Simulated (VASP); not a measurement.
# Electronic density of states of FeO

FeO, tetragonal, space group I4/mmm (No. 139), a = 3.151 Å and c = 4.079 Å. A PBEsol+U calculation with U = 3 eV on Fe d in VASP (16 × 16 × 16 k-points). The cell was relaxed with PBEsol+U. Zero is the top of the valence band.

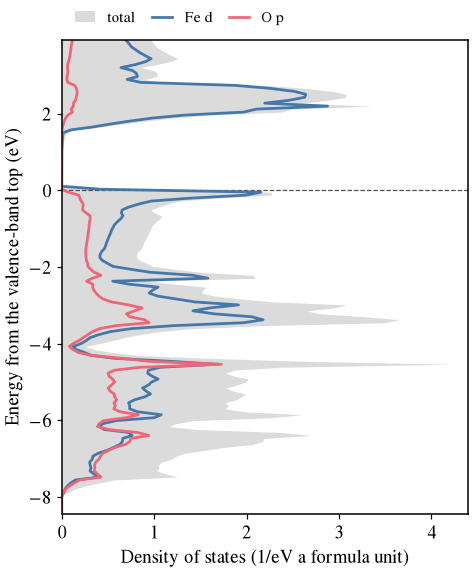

On the mesh of the run the filled and the empty states are 0.93 eV apart. From about −7.9 eV up to zero the filled states follow one another without a break and hold 12 electrons a formula unit; taken together they are a mix of Fe d (50 %) and O p (30 %). The run's other 2 electrons a formula unit lie deeper. In the first eV above the gap the states are mostly Fe d (about 80 %). Gaps from PBEsol+U hang on the choice of U and are often still too small. The moments, up to 3.7 μB an atom, cancel, and both spins have the same total. The cell that ran holds 4 atoms. Just above the gap the states are so sparse that the curve seems empty up to about 1.3 eV. The curves by orbital and the shares of the total count only what lies inside spheres round the atoms; the rest lies between them.

The run (VASP, SCF and DOS, PBEsol+U, spin-polarised, FeO, 4 atoms, k-mesh 16×16×16, cutoff 520 eV) took 2.5 min on 4 MPI ranks of Intel Xeon 6975P-C (Granite Rapids), shared host.
